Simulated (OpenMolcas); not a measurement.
# Pm³⁺ among point charges: CASSCF levels and susceptibility

Aim: the splitting of the states of Pm³⁺ in the field of 8 point charges, its lowest levels with spin-orbit coupling and its magnetic susceptibility.

Method: state-averaged CASSCF, spin-orbit coupling by RASSI with atomic mean-field integrals. Code: OpenMolcas 26.06.

### Step 1. The system

- Species: Pm³⁺ (promethium, Z = 61, 58 electrons)
- Basis: ANO-RCC-VDZP [7s6p4d2f1g], 68 functions
- Scalar Hamiltonian: DKH2, point nucleus
- Inactive shells: 1s 2s 2p 3s 3p 3d 4s 4p 4d 5s 5p
- Active space: 4 electrons in 7 orbitals (4f)
- Some configurations of this space: 4f4
- Orbitals: optimised for the highest spin of each parity, averaged over all roots

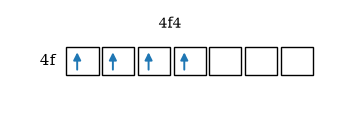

Occupation of the outer shells (arrows by Hund's rule).

The ion sits among 8 point charges of -1.5 e arranged as a square antiprism (D4d), 3.07 Å from the ion, with a polar angle of 51.0° against the regular 57.3°.

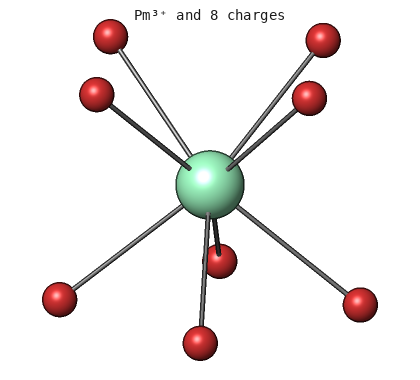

The ion and the point charges (red).

Each step is its own input file, run in one work folder so that later steps find the files of earlier ones. Labels, J, g values, rates, χT and fits are worked out afterwards by a script from the matrices that RASSI stores.

### Step 2. One- and two-electron integrals

a.inp

```
&GATEWAY
Coord
1

Pm 0.0 0.0 0.0
Basis=ANO-RCC-VDZP
Group=NoSym
NoMove
AngMom=0.0 0.0 0.0
AMFI
XField
8 Angstrom 0
2.204134 0.912982 1.932139 -1.500000
-0.912982 2.204134 1.932139 -1.500000
-2.204134 -0.912982 1.932139 -1.500000
0.912982 -2.204134 1.932139 -1.500000
2.204134 -0.912982 -1.932139 -1.500000
0.912982 2.204134 -1.932139 -1.500000
-2.204134 0.912982 -1.932139 -1.500000
-0.912982 -2.204134 -1.932139 -1.500000
&SEWARD
```

Command:

```sh
OMP_NUM_THREADS=1 MOLCAS_MEM=2252 MOLCAS_PROJECT=a pymolcas a.inp > a.log
```

What it wrote:

```text
Basis set label: PM.ANO-RCC...7S6P4D2F1G.

      Electronic valence basis set:
      ------------------
      Associated Effective Charge  61.000000 au
      Associated Actual Charge     61.000000 au
      Nuclear Model: Point charge

      Shell  nPrim  nBasis  Cartesian Spherical Contaminant
         s      25       7        X
         p      22       6        X
         d      15       4                 X
         f      11       2                 X
         g       4       1                 X
                  Relativistic Douglas-Kroll-Hess integrals:
                    - DKH order of Hamiltonian: 2
                    - DKH order of Properties : 0
                  Atomic mean-field integrals
```

### Step 3. Reference wave functions, quintets, 35 roots

a.inp

```
&RASSCF
FileOrb=start.orb
Symmetry=1
Spin=5
nActEl=4 0 0
Inactive=27
Ras2=7
CIRoot=35 35 1
SDav=35
CIMx=300
Iter=120 100
PrWF=0.3
OrbListing=Nothing
MaxOrb=0
>>> COPY $Project.JobIph JOB001
```

start.orb holds the contracted functions of the basis, ordered by shell, or the orbitals of the step before.

What it wrote:

```text
Wave function specifications:
      -----------------------------

      Number of closed shell electrons          54
      Number of electrons in active shells       4
      Max number of holes in RAS1 space          0
      Max nr of electrons in RAS3 space          0
      Number of inactive orbitals               27
      Number of active orbitals                  7
      Number of secondary orbitals              34
      Spin quantum number                      2.0
      State symmetry                             1
Orbital specifications:
      -----------------------

      Symmetry species                           1
                                                 a
      Frozen orbitals                            0
      Inactive orbitals                         27
      Active orbitals                            7
      RAS1 orbitals                              0
      RAS2 orbitals                              7
      RAS3 orbitals                              0
      Secondary orbitals                        34
      Deleted orbitals                           0
      Number of basis functions                 68
      Number of CSFs                            35
      Number of root(s) required                35
      Iter CI   SX   CI       RASSCF       Energy    max ROT     max BLB   max BLB  Level Ln srch  Step   QN
          iter iter root      energy       change     param      element    value   shift minimum  type update
 Nr of preliminary CI iterations:   1
      Total energies have been shifted. Add               -10000.00 au
        1   1    8    0   -16.88923984    0.00E+00  -1.03E-01*  27  42 1 -2.91E-01*  0.08   0.00    SX    NO
        2   1    9    0   -17.00515357   -1.16E-01*  5.89E-02   21  45 1 -1.26E-01*  0.49   0.00    SX    NO
        3   1    8    0   -17.02955739   -2.44E-02*  2.27E-02   23  47 1  5.09E-02*  0.31   0.00    SX    NO
        4   1    8    0   -17.03314346   -3.59E-03*  1.23E-02   21  45 1 -2.45E-02*  0.39   0.00    SX    NO
        5   1    8    0   -17.03406742   -9.24E-04*  3.72E-03   23  47 1  1.19E-02*  0.35   0.68    QN   YES
        6   1    6    0   -17.03432984   -2.62E-04*  1.33E-04   27  39 1  4.99E-04*  0.36   1.01    QN   YES
        7   1    5    0   -17.03433014   -2.97E-07* -5.72E-05   27  39 1  1.45E-04*  0.36   1.32    QN   YES
        8   1    4    0   -17.03433016   -2.72E-08* -2.10E-05   21  45 1 -1.12E-05   0.36   0.99    QN   YES
        9   1    4    0   -17.03433016   -4.02E-10   4.91E-06   26  30 1  3.13E-06   0.36   0.85    QN   YES
      Convergence after  9 iterations
       10   1    4    0   -17.03433016   -5.28E-11   4.91E-06   25  32 1  1.47E-06   0.36   0.85    QN   YES
      Natural orbitals and occupation numbers for root  1
      sym 1:   0.725351   0.330670   0.837470   0.213017   0.837470   0.330670   0.725351
      Natural orbitals and occupation numbers for root  2
      sym 1:   0.412940   0.587060   0.964617   0.226568   0.615708   0.419675   0.773432
      Natural orbitals and occupation numbers for root  3
      sym 1:   0.964617   0.226568   0.773432   0.587060   0.412940   0.419675   0.615708
::    RASSCF root number  1 Total energy: -10017.10397284
::    RASSCF root number  2 Total energy: -10017.10391182
::    RASSCF root number  3 Total energy: -10017.10391182
::    RASSCF root number  4 Total energy: -10017.10374535
::    RASSCF root number  5 Total energy: -10017.10374535
::    RASSCF root number  6 Total energy: -10017.10352030
::    RASSCF root number  7 Total energy: -10017.10352030
::    RASSCF root number  8 Total energy: -10017.10330524
::    RASSCF root number  9 Total energy: -10017.10330521
::    RASSCF root number 10 Total energy: -10017.10320361
::    RASSCF root number 11 Total energy: -10017.10320361
::    RASSCF root number 12 Total energy: -10017.10317721
::    RASSCF root number 13 Total energy: -10017.10317721
::    RASSCF root number 14 Total energy: -10017.03493269
::    RASSCF root number 15 Total energy: -10017.03493269
::    RASSCF root number 16 Total energy: -10017.03434224
::    RASSCF root number 17 Total energy: -10017.03415935
::    RASSCF root number 18 Total energy: -10017.03415935
::    RASSCF root number 19 Total energy: -10017.03411642
::    RASSCF root number 20 Total energy: -10017.03409260
::    RASSCF root number 21 Total energy: -10017.03409260
::    RASSCF root number 22 Total energy: -10016.99507964
::    RASSCF root number 23 Total energy: -10016.99507964
::    RASSCF root number 24 Total energy: -10016.99491652
::    RASSCF root number 25 Total energy: -10016.99491652
::    RASSCF root number 26 Total energy: -10016.99464807
::    RASSCF root number 27 Total energy: -10016.99464807
::    RASSCF root number 28 Total energy: -10016.99460398
::    RASSCF root number 29 Total energy: -10016.99460397
::    RASSCF root number 30 Total energy: -10016.99452971
```

### Step 4. Reference wave functions, triplets, 162 roots

a.inp

```
&RASSCF
FileOrb=start.orb
Symmetry=1
Spin=3
nActEl=4 0 0
Inactive=27
Ras2=7
CIRoot=162 162 1
SDav=210
CIMx=300
Iter=120 100
PrWF=0.3
OrbListing=Nothing
MaxOrb=0
CIOnly
>>> COPY $Project.JobIph JOB002
```

What it wrote:

```text
Wave function specifications:
      -----------------------------

      Number of closed shell electrons          54
      Number of electrons in active shells       4
      Max number of holes in RAS1 space          0
      Max nr of electrons in RAS3 space          0
      Number of inactive orbitals               27
      Number of active orbitals                  7
      Number of secondary orbitals              34
      Spin quantum number                      1.0
      State symmetry                             1
Orbital specifications:
      -----------------------

      Symmetry species                           1
                                                 a
      Frozen orbitals                            0
      Inactive orbitals                         27
      Active orbitals                            7
      RAS1 orbitals                              0
      RAS2 orbitals                              7
      RAS3 orbitals                              0
      Secondary orbitals                        34
      Deleted orbitals                           0
      Number of basis functions                 68
      Number of CSFs                           210
      Number of root(s) required               162
      Iter CI   SX   CI       RASSCF       Energy    max ROT     max BLB   max BLB  Level Ln srch  Step   QN
          iter iter root      energy       change     param      element    value   shift minimum  type update
 Nr of preliminary CI iterations:   1
        1   1    0    0-10016.94016964    0.00E+00   0.00E+00   29  54 1 -6.84E-03*  0.00   0.00    SX    NO
      Natural orbitals and occupation numbers for root  1
      sym 1:   0.605681   0.577033   0.529586   0.575404   0.529586   0.577033   0.605677
      Natural orbitals and occupation numbers for root  2
      sym 1:   0.605677   0.577033   0.529586   0.575404   0.529586   0.577033   0.605681
      Natural orbitals and occupation numbers for root  3
      sym 1:   0.598794   0.549960   0.598441   0.505628   0.598441   0.549942   0.598794
::    RASSCF root number  1 Total energy: -10017.02108907
::    RASSCF root number  2 Total energy: -10017.02108907
::    RASSCF root number  3 Total energy: -10017.02108009
::    RASSCF root number  4 Total energy: -10017.02108009
::    RASSCF root number  5 Total energy: -10017.02103446
::    RASSCF root number  6 Total energy: -10017.02103446
::    RASSCF root number  7 Total energy: -10017.02097217
::    RASSCF root number  8 Total energy: -10017.02097210
::    RASSCF root number  9 Total energy: -10017.02090954
::    RASSCF root number 10 Total energy: -10017.02090954
::    RASSCF root number 11 Total energy: -10017.02085834
::    RASSCF root number 12 Total energy: -10017.02085834
::    RASSCF root number 13 Total energy: -10017.02082552
::    RASSCF root number 14 Total energy: -10017.02082552
::    RASSCF root number 15 Total energy: -10017.02081430
::    RASSCF root number 16 Total energy: -10016.99863663
::    RASSCF root number 17 Total energy: -10016.99852355
::    RASSCF root number 18 Total energy: -10016.99852355
::    RASSCF root number 19 Total energy: -10016.99821282
::    RASSCF root number 20 Total energy: -10016.99821282
::    RASSCF root number 21 Total energy: -10016.99779731
::    RASSCF root number 22 Total energy: -10016.99779731
::    RASSCF root number 23 Total energy: -10016.99745300
::    RASSCF root number 24 Total energy: -10016.99745293
::    RASSCF root number 25 Total energy: -10016.99743474
::    RASSCF root number 26 Total energy: -10016.99743474
::    RASSCF root number 27 Total energy: -10016.98978715
::    RASSCF root number 28 Total energy: -10016.98967298
::    RASSCF root number 29 Total energy: -10016.98967298
::    RASSCF root number 30 Total energy: -10016.98937324
```

CIOnly: the orbitals of an earlier block are kept, and only the CI is solved.

### Step 5. Reference wave functions, singlets, 162 roots

a.inp

```
&RASSCF
FileOrb=start.orb
Symmetry=1
Spin=1
nActEl=4 0 0
Inactive=27
Ras2=7
CIRoot=162 162 1
SDav=196
CIMx=300
Iter=120 100
PrWF=0.3
OrbListing=Nothing
MaxOrb=0
CIOnly
>>> COPY $Project.JobIph JOB003
```

What it wrote:

```text
Wave function specifications:
      -----------------------------

      Number of closed shell electrons          54
      Number of electrons in active shells       4
      Max number of holes in RAS1 space          0
      Max nr of electrons in RAS3 space          0
      Number of inactive orbitals               27
      Number of active orbitals                  7
      Number of secondary orbitals              34
      Spin quantum number                      0.0
      State symmetry                             1
Orbital specifications:
      -----------------------

      Symmetry species                           1
                                                 a
      Frozen orbitals                            0
      Inactive orbitals                         27
      Active orbitals                            7
      RAS1 orbitals                              0
      RAS2 orbitals                              7
      RAS3 orbitals                              0
      Secondary orbitals                        34
      Deleted orbitals                           0
      Number of basis functions                 68
      Number of CSFs                           196
      Number of root(s) required               162
      Iter CI   SX   CI       RASSCF       Energy    max ROT     max BLB   max BLB  Level Ln srch  Step   QN
          iter iter root      energy       change     param      element    value   shift minimum  type update
 Nr of preliminary CI iterations:   1
        1   1    0    0-10016.87039226    0.00E+00   0.00E+00   29  54 1 -1.19E-02*  0.00   0.00    SX    NO
      Natural orbitals and occupation numbers for root  1
      sym 1:   0.781903   0.504529   0.645233   0.136669   0.645233   0.504529   0.781903
      Natural orbitals and occupation numbers for root  2
      sym 1:   0.781903   0.504529   0.645233   0.136669   0.645233   0.504529   0.781903
      Natural orbitals and occupation numbers for root  3
      sym 1:   0.683201   0.685720   0.184431   0.893313   0.184431   0.685719   0.683185
::    RASSCF root number  1 Total energy: -10016.97141709
::    RASSCF root number  2 Total energy: -10016.97141709
::    RASSCF root number  3 Total energy: -10016.97103634
::    RASSCF root number  4 Total energy: -10016.97103634
::    RASSCF root number  5 Total energy: -10016.97073536
::    RASSCF root number  6 Total energy: -10016.97073536
::    RASSCF root number  7 Total energy: -10016.97049249
::    RASSCF root number  8 Total energy: -10016.97049249
::    RASSCF root number  9 Total energy: -10016.97029745
::    RASSCF root number 10 Total energy: -10016.97029739
::    RASSCF root number 11 Total energy: -10016.97014628
::    RASSCF root number 12 Total energy: -10016.97014628
::    RASSCF root number 13 Total energy: -10016.97003821
::    RASSCF root number 14 Total energy: -10016.97003821
::    RASSCF root number 15 Total energy: -10016.96997327
::    RASSCF root number 16 Total energy: -10016.96997327
::    RASSCF root number 17 Total energy: -10016.96995161
::    RASSCF root number 18 Total energy: -10016.95561968
::    RASSCF root number 19 Total energy: -10016.95560135
::    RASSCF root number 20 Total energy: -10016.95560135
::    RASSCF root number 21 Total energy: -10016.95521865
::    RASSCF root number 22 Total energy: -10016.95521865
::    RASSCF root number 23 Total energy: -10016.94474766
::    RASSCF root number 24 Total energy: -10016.94449324
::    RASSCF root number 25 Total energy: -10016.94449324
::    RASSCF root number 26 Total energy: -10016.94385950
::    RASSCF root number 27 Total energy: -10016.94385950
::    RASSCF root number 28 Total energy: -10016.94337290
::    RASSCF root number 29 Total energy: -10016.94337277
::    RASSCF root number 30 Total energy: -10016.94325893
```

CIOnly: the orbitals of an earlier block are kept, and only the CI is solved.

(Continued in part 2 of 2.)

The OpenMolcas run behind this took 82 s of wall time on one thread (processor not recorded).
